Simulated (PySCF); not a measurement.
# From one method to the next for Li2⁺

Starting from one script, swap the method and compare what comes out for Li2⁺.

The runs use PySCF 2.14.0; each script names its method and basis.

3 further runs of the same task are left out: 3 that didn't finish.

### Step 1. The system as given

Li2⁺: 2 atoms, charge 1, spin multiplicity 2.

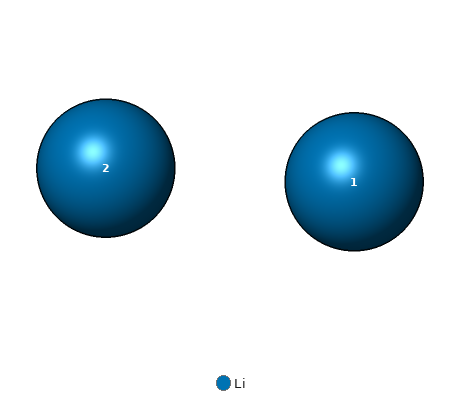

The starting geometry (lithium blue); atoms are numbered from 1 in the order of the file.

### Step 2. The base run

Input file input.py:

```python
from pyscf import gto, scf, mcscf

mol = gto.M(
    atom='Li 0 0 0; Li 0 0 2.67',
    basis='crenbl',
    ecp={'Li': 'crenbl'},
    charge=1,
    spin=1,
    symmetry=True,
    verbose=4,
)
mf = scf.ROHF(mol)
mf = mf.density_fit(auxbasis='def2-universal-jkfit')
mf = mf.newton()
mf.kernel()
mc = mcscf.CASSCF(mf, 2, 1)
mc.kernel()
mc.analyze()
mf.dip_moment()
print('orbital energies (hartree):', mf.mo_energy[..., max(0, mol.nelec[1]-3):mol.nelec[0]+3].round(4))
```

Run with:

```
OMP_NUM_THREADS=1 python input.py
```

Its log is not repeated here.

In short: E(SCF) = -0.237320 Eh, 3 macro-iterations, E(CAS) − E(SCF) = 0.00000 Eh.

The bond length is a typed value, not an optimised one. The dipole of an ion depends on the origin.

### Step 3. Wb97x (ROKS)

Edit 1 changes functional: none (Hartree–Fock) → wb97x; SCF type: ROHF → ROKS; step after the SCF: casscf → analyze.

input.py, as its differences from that of step 2:

```diff
@@ -1,2 +1,2 @@
-from pyscf import gto, scf, mcscf
+from pyscf import gto, dft
 
@@ -11,3 +11,3 @@
 )
-mf = scf.ROHF(mol)
+mf = dft.ROKS(mol, xc='wb97x')
 mf = mf.density_fit(auxbasis='def2-universal-jkfit')
@@ -15,5 +15,3 @@
 mf.kernel()
-mc = mcscf.CASSCF(mf, 2, 1)
-mc.kernel()
-mc.analyze()
+mf.mulliken_pop()
 mf.dip_moment()
```

Run with:

```
OMP_NUM_THREADS=1 python input.py
```

The log of the run:

```text
PySCF version 2.14.0

[INPUT] verbose = 4
[INPUT] num. atoms = 2
[INPUT] num. electrons = 1
[INPUT] charge = 1
[INPUT] spin (= nelec alpha-beta = 2S) = 1
[INPUT] symmetry True subgroup None
[INPUT] Mole.unit = angstrom
[INPUT] Symbol           X                Y                Z      unit          X                Y                Z       unit  Magmom
[INPUT]  1 Li     0.000000000000   0.000000000000   0.000000000000 AA    0.000000000000   0.000000000000   0.000000000000 Bohr   0.0
[INPUT]  2 Li     0.000000000000   0.000000000000   2.670000000000 AA    0.000000000000   0.000000000000   5.045568752589 Bohr   0.0

nuclear repulsion = 0.198193711955056
point group symmetry = Dooh
symmetry origin: [0.         0.         2.52278438]
symmetry axis x: [1. 0. 0.]
symmetry axis y: [0. 1. 0.]
symmetry axis z: [0. 0. 1.]
num. orbitals of irrep A1g = 8
num. orbitals of irrep E1gx = 4
num. orbitals of irrep E1gy = 4
num. orbitals of irrep A1u = 8
num. orbitals of irrep E1uy = 4
num. orbitals of irrep E1ux = 4
number of shells = 16
number of NR pGTOs = 32
number of NR cGTOs = 32
basis = crenbl
ecp = {'Li': 'crenbl'}
Freeze 0 electrons in irreps []
    1 free electrons in irreps A1g E1gx E1gy A1u E1uy E1ux

******** <class 'pyscf.soscf.newton_ah.SecondOrderDFSymAdaptedROKS'> ********
method = SecondOrderDFSymAdaptedROKS
initial guess = minao
damping factor = 0
level_shift factor = 0
DIIS = <class 'pyscf.scf.diis.CDIIS'>
diis_start_cycle = 1
diis_space = 8
diis_damp = 0
SCF conv_tol = 1e-09
SCF conv_tol_grad = None
SCF max_cycles = 50
direct_scf = False
num. doubly occ = 0  num. singly occ = 1
XC library pyscf.dft.libxc version 7.0.0
    S. Lehtola, C. Steigemann, M. J.T. Oliveira, and M. A.L. Marques.,  SoftwareX 7, 1–5 (2018)
XC functionals = wb97x
    J.-D. Chai and M. Head-Gordon.,  J. Chem. Phys. 128, 084106 (2008)
radial grids:
    Treutler-Ahlrichs [JCP 102, 346 (1995); DOI:10.1063/1.469408] (M4) radial grids

becke partition: Becke, JCP 88, 2547 (1988); DOI:10.1063/1.454033
pruning grids: <function nwchem_prune>
grids dens level: 3
symmetrized grids: True
atomic radii adjust function: <function treutler_atomic_radii_adjust>
small_rho_cutoff = 0
******** <class 'pyscf.df.df_jk.DFSymAdaptedROKS'> Newton solver flags ********
SCF tol = 1e-09
conv_tol_grad = None
max. SCF cycles = 50
direct_scf = False
max_cycle_inner = 12
max_stepsize = 0.05
ah_start_tol = 1e+09
ah_level_shift = 0
ah_conv_tol = 1e-12
ah_lindep = 1e-14
ah_start_cycle = 1
ah_max_cycle = 40
ah_grad_trust_region = 2.5
kf_interval = 4
kf_trust_region = 5
canonicalization = True
Set conv_tol_grad to 3.16228e-05
tot grids = 27448
******** <class 'pyscf.df.df.DF'> ********
auxbasis = def2-universal-jkfit
Create RSH-DF object <pyscf.df.df.DF object> for omega=0.3
******** <class 'pyscf.df.df.DF'> ********
auxbasis = auxmol.basis = def2-universal-jkfit
Initial guess E= -0.217824671914961  |g|= 0.060724
macro= 0  E= -0.231819051721948  delta_E= -0.0139944  |g|= 0.060724  1 KF 5 JK
macro= 1  E= -0.242371505518396  delta_E= -0.0105525  |g|= 0.192448  2 KF 7 JK
macro= 2  E= -0.242397329197209  delta_E= -2.58237e-05  |g|= 0.000269203  2 KF 7 JK
macro= 3  E= -0.242397329197209  delta_E= -1.11022e-16  |g|= 7.86622e-07  1 KF 2 JK
Canonicalize SCF orbitals
macro X = 4  E=-0.242397329197209  |g|= 7.86622e-07  total 7 KF 26 JK
converged SCF energy = -0.242397329197209
 ** Mulliken pop  **
pop of  0 Li 2s          -0.00019
pop of  0 Li 3s          -0.02553
pop of  0 Li 4s           0.35142
pop of  0 Li 5s           0.03223
pop of  0 Li 2px          0.00000
pop of  0 Li 2py          0.00000
pop of  0 Li 2pz          0.00127
pop of  0 Li 3px          0.00000
pop of  0 Li 3py          0.00000
pop of  0 Li 3pz          0.04250
pop of  0 Li 4px          0.00000
pop of  0 Li 4py          0.00000
pop of  0 Li 4pz          0.10897
pop of  0 Li 5px          0.00000
pop of  0 Li 5py          0.00000
pop of  0 Li 5pz         -0.01067
pop of  1 Li 2s          -0.00019
pop of  1 Li 3s          -0.02553
pop of  1 Li 4s           0.35142
pop of  1 Li 5s           0.03223
pop of  1 Li 2px          0.00000
pop of  1 Li 2py          0.00000
pop of  1 Li 2pz          0.00127
pop of  1 Li 3px          0.00000
pop of  1 Li 3py          0.00000
pop of  1 Li 3pz          0.04250
pop of  1 Li 4px          0.00000
pop of  1 Li 4py          0.00000
pop of  1 Li 4pz          0.10897
pop of  1 Li 5px          0.00000
pop of  1 Li 5py          0.00000
pop of  1 Li 5pz         -0.01067
 ** Mulliken atomic charges  **
charge of    0Li =      0.50000
charge of    1Li =      0.50000

WARN: System has nonzero charge 1; the dipole moment is origin-dependent.
Location of origin: [0. 0. 0.]

Dipole moment(X, Y, Z, Debye):  0.00000,  0.00000,  6.41228
orbital energies (hartree): [-0.3246 -0.1107 -0.1107 -0.0953]
```

Run time: 3 s. Hardware: 1 thread of Intel Xeon Platinum 8375C at 2.90GHz, shared host; peak memory 0.17 GiB.

This run: E(SCF) = -0.242397 Eh, 4 macro-iterations.

### Step 4. SCF alone

Edit 2 changes step after the SCF: casscf → none.

input.py, as its differences from that of step 2:

```diff
@@ -1,2 +1,2 @@
-from pyscf import gto, scf, mcscf
+from pyscf import gto, scf
 
@@ -15,5 +15,2 @@
 mf.kernel()
-mc = mcscf.CASSCF(mf, 2, 1)
-mc.kernel()
-mc.analyze()
 mf.dip_moment()
```

Run with:

```
OMP_NUM_THREADS=1 python input.py
```

The log of the run:

```text
PySCF version 2.14.0

[INPUT] verbose = 4
[INPUT] num. atoms = 2
[INPUT] num. electrons = 1
[INPUT] charge = 1
[INPUT] spin (= nelec alpha-beta = 2S) = 1
[INPUT] symmetry True subgroup None
[INPUT] Mole.unit = angstrom
[INPUT] Symbol           X                Y                Z      unit          X                Y                Z       unit  Magmom
[INPUT]  1 Li     0.000000000000   0.000000000000   0.000000000000 AA    0.000000000000   0.000000000000   0.000000000000 Bohr   0.0
[INPUT]  2 Li     0.000000000000   0.000000000000   2.670000000000 AA    0.000000000000   0.000000000000   5.045568752589 Bohr   0.0

nuclear repulsion = 0.198193711955056
point group symmetry = Dooh
symmetry origin: [0.         0.         2.52278438]
symmetry axis x: [1. 0. 0.]
symmetry axis y: [0. 1. 0.]
symmetry axis z: [0. 0. 1.]
num. orbitals of irrep A1g = 8
num. orbitals of irrep E1gx = 4
num. orbitals of irrep E1gy = 4
num. orbitals of irrep A1u = 8
num. orbitals of irrep E1uy = 4
num. orbitals of irrep E1ux = 4
number of shells = 16
number of NR pGTOs = 32
number of NR cGTOs = 32
basis = crenbl
ecp = {'Li': 'crenbl'}
Freeze 0 electrons in irreps []
    1 free electrons in irreps A1g E1gx E1gy A1u E1uy E1ux

******** <class 'pyscf.soscf.newton_ah.SecondOrderDFHF1e'> ********
method = SecondOrderDFHF1e
initial guess = minao
damping factor = 0
level_shift factor = 0
DIIS = <class 'pyscf.scf.diis.CDIIS'>
diis_start_cycle = 1
diis_space = 8
diis_damp = 0
SCF conv_tol = 1e-09
SCF conv_tol_grad = None
SCF max_cycles = 50
direct_scf = False
num. doubly occ = 0  num. singly occ = 1
******** <class 'pyscf.df.df_jk.DFHF1e'> Newton solver flags ********
SCF tol = 1e-09
conv_tol_grad = None
max. SCF cycles = 50
direct_scf = False
max_cycle_inner = 12
max_stepsize = 0.05
ah_start_tol = 1e+09
ah_level_shift = 0
ah_conv_tol = 1e-12
ah_lindep = 1e-14
ah_start_cycle = 1
ah_max_cycle = 40
ah_grad_trust_region = 2.5
kf_interval = 4
kf_trust_region = 5
canonicalization = True
Set conv_tol_grad to 3.16228e-05
******** <class 'pyscf.df.df.DF'> ********
auxbasis = def2-universal-jkfit
Initial guess E= -0.211659507850008  |g|= 0.0634706
macro= 0  E= -0.237204774992273  delta_E= -0.0255453  |g|= 0.0658637  2 KF 10 JK
macro= 1  E= -0.237320364641593  delta_E= -0.00011559  |g|= 1.58045e-05  2 KF 6 JK
macro= 2  E= -0.237320364641593  delta_E= 5.55112e-17  |g|= 6.25231e-07  1 KF 2 JK
Canonicalize SCF orbitals
macro X = 3  E=-0.237320364641593  |g|= 6.25231e-07  total 6 KF 22 JK
converged SCF energy = -0.237320364641593

WARN: System has nonzero charge 1; the dipole moment is origin-dependent.
Location of origin: [0. 0. 0.]

Dipole moment(X, Y, Z, Debye):  0.00000,  0.00000,  6.41228
orbital energies (hartree): [-0.2764 -0.127  -0.113  -0.113 ]
```

It took 0.64 s on 1 thread of Intel Xeon Platinum 8375C at 2.90GHz, shared host.

Outcome: E(SCF) = -0.237320 Eh (no change), 3 macro-iterations.

### Step 5. TDHF (UHF)

Edit 3 changes step after the SCF: casscf → tddft; SCF type: ROHF → UHF; number of roots: none → 5.

Input file input.py:

```python
from pyscf import gto, scf, tdscf

mol = gto.M(
    atom='Li 0 0 0; Li 0 0 2.67',
    basis='crenbl',
    ecp={'Li': 'crenbl'},
    charge=1,
    spin=1,
    symmetry=True,
    verbose=4,
)
mf = scf.UHF(mol)
mf = mf.density_fit(auxbasis='def2-universal-jkfit')
mf = mf.newton()
mf.kernel()
td = tdscf.TDHF(mf)
td.nstates = 5
td.kernel()
td.analyze(verbose=3)
mf.dip_moment()
print('orbital energies (hartree):', [e[max(0, n-3):n+3].round(4) for e, n in zip(mf.mo_energy, mol.nelec)])
```

Run with:

```
OMP_NUM_THREADS=1 python input.py
```

The log of the run:

```text
PySCF version 2.14.0

[INPUT] verbose = 4
[INPUT] num. atoms = 2
[INPUT] num. electrons = 1
[INPUT] charge = 1
[INPUT] spin (= nelec alpha-beta = 2S) = 1
[INPUT] symmetry True subgroup None
[INPUT] Mole.unit = angstrom
[INPUT] Symbol           X                Y                Z      unit          X                Y                Z       unit  Magmom
[INPUT]  1 Li     0.000000000000   0.000000000000   0.000000000000 AA    0.000000000000   0.000000000000   0.000000000000 Bohr   0.0
[INPUT]  2 Li     0.000000000000   0.000000000000   2.670000000000 AA    0.000000000000   0.000000000000   5.045568752589 Bohr   0.0

nuclear repulsion = 0.198193711955056
point group symmetry = Dooh
symmetry origin: [0.         0.         2.52278438]
symmetry axis x: [1. 0. 0.]
symmetry axis y: [0. 1. 0.]
symmetry axis z: [0. 0. 1.]
num. orbitals of irrep A1g = 8
num. orbitals of irrep E1gx = 4
num. orbitals of irrep E1gy = 4
num. orbitals of irrep A1u = 8
num. orbitals of irrep E1uy = 4
num. orbitals of irrep E1ux = 4
number of shells = 16
number of NR pGTOs = 32
number of NR cGTOs = 32
basis = crenbl
ecp = {'Li': 'crenbl'}
Freeze 0 electrons in irreps []
    1 free electrons in irreps A1g E1gx E1gy A1u E1uy E1ux

******** <class 'pyscf.soscf.newton_ah.SecondOrderDFHF1e'> ********
method = SecondOrderDFHF1e
initial guess = minao
damping factor = 0
level_shift factor = 0
DIIS = <class 'pyscf.scf.diis.CDIIS'>
diis_start_cycle = 1
diis_space = 8
diis_damp = 0
SCF conv_tol = 1e-09
SCF conv_tol_grad = None
SCF max_cycles = 50
direct_scf = False
number electrons alpha = 1  beta = 0
******** <class 'pyscf.df.df_jk.DFHF1e'> Newton solver flags ********
SCF tol = 1e-09
conv_tol_grad = None
max. SCF cycles = 50
direct_scf = False
max_cycle_inner = 12
max_stepsize = 0.05
ah_start_tol = 1e+09
ah_level_shift = 0
ah_conv_tol = 1e-12
ah_lindep = 1e-14
ah_start_cycle = 1
ah_max_cycle = 40
ah_grad_trust_region = 2.5
kf_interval = 4
kf_trust_region = 5
canonicalization = True
Set conv_tol_grad to 3.16228e-05
******** <class 'pyscf.df.df.DF'> ********
auxbasis = def2-universal-jkfit

Initial guess E= -0.211659507850008  |g|= 0.0634706
macro= 0  E= -0.237204774992273  delta_E= -0.0255453  |g|= 0.0658637  2 KF 10 JK
macro= 1  E= -0.237320364641593  delta_E= -0.00011559  |g|= 1.58045e-05  2 KF 6 JK
macro= 2  E= -0.237320364641593  delta_E= -2.22045e-16  |g|= 6.25231e-07  1 KF 2 JK
Canonicalize SCF orbitals
macro X = 3  E=-0.237320364641593  |g|= 6.25231e-07  total 6 KF 22 JK
converged SCF energy = -0.237320364641593  <S^2> = 0.75  2S+1 = 2

******** <class 'pyscf.tdscf.uhf.TDHF'> for <class 'pyscf.df.df_jk.DFHF1e'> ********
nstates = 5
deg_eia_thresh = 1.000e-03
wfnsym = None
conv_tol = 1e-05
eigh lindep = 1e-12
eigh level_shift = 0
eigh max_cycle = 100

Excitation energies (eV)
[3.16533922 3.16533922 3.45609142 4.2083471  5.40815276]

** Excitation energies and oscillator strengths **
Excited State   1:  ???      3.16534 eV    391.69 nm  f=0.2380
Excited State   2:  ???      3.16534 eV    391.69 nm  f=0.2380
Excited State   3:  ???      3.45609 eV    358.74 nm  f=0.1791
Excited State   4:  ???      4.20835 eV    294.61 nm  f=0.0000
Excited State   5:  ???      5.40815 eV    229.25 nm  f=0.0000

WARN: System has nonzero charge 1; the dipole moment is origin-dependent.
Location of origin: [0. 0. 0.]

Dipole moment(X, Y, Z, Debye):  0.00000,  0.00000,  6.41228
orbital energies (hartree): [array([-0.4355, -0.1331, -0.1284, -0.1284]), array([-0.155 , -0.1217, -0.0997])]
```

Wall time 1.1 s (1 thread of Intel Xeon Platinum 8375C at 2.90GHz, shared host).

Result: E(SCF) = -0.237320 Eh (no change), 3 macro-iterations, ⟨S²⟩ = 0.750, excitations 3.17, 3.17, 3.46, 4.21, 5.41 eV.

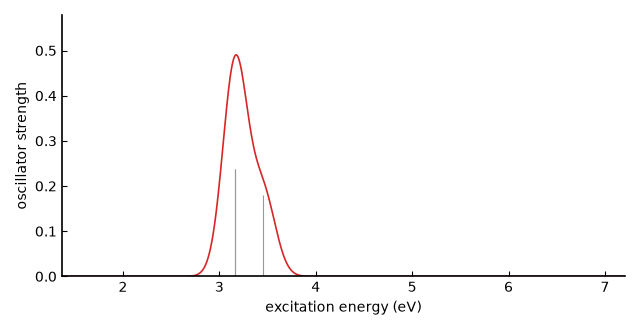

Spectrum from the printed roots. Lines are broadened to a width of 0.30 eV (Gaussian).

### Step 6. Side by side

```
         run  E(SCF) (hartree)  from base (eV)   cycles  gap, α spin (eV)              after the SCF
        base         -0.237320               0  3 macro               n/a                        n/a
wb97x (ROKS)         -0.242397  not comparable  4 macro               n/a                        n/a
   SCF alone         -0.237320          0.0000  3 macro               n/a                        n/a
  TDHF (UHF)         -0.237320          0.0000  3 macro              8.23  lowest root found 3.17 eV
```

Wall time on 1 thread of Intel Xeon Platinum 8375C at 2.90GHz, shared host, start-up included: base 0.91 s; wb97x (ROKS) 3 s; SCF alone 0.64 s; TDHF (UHF) 1.1 s.

In words: Total energies of different functionals can't be compared with each other; differences within one functional can.
